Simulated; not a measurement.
# Bands of Sr₂N along high-symmetry lines

A single layer of Sr₂N with a hexagonal cell, 2.7 Å from its lowest to its highest nuclei, with a = 3.861 Å in the plane. The bands below were calculated with the PBE functional (a plane-wave cutoff of 420 eV and 8 × 8 × 1 k-points). Zero is the Fermi level.

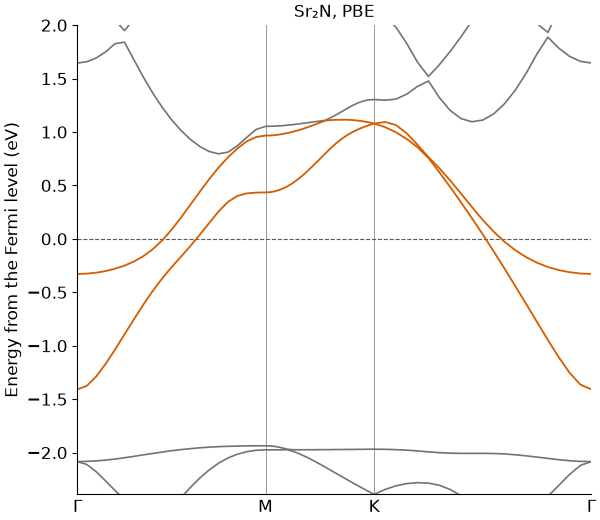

There is no gap: two bands pass through the Fermi level on the path. The lowest of them runs from −1.41 eV at Γ to 1.08 eV at K. Another, higher up, runs from −0.33 eV at Γ to 1.11 eV between K and M (about 30 % of the way from K).

Run time: 1.3 s on 4 threads of Intel Xeon 6975P-C (Granite Rapids), shared host (SCF and bands, PBE, Sr2N, 3 atoms, k-mesh 8×8×1, cutoff 420 eV).
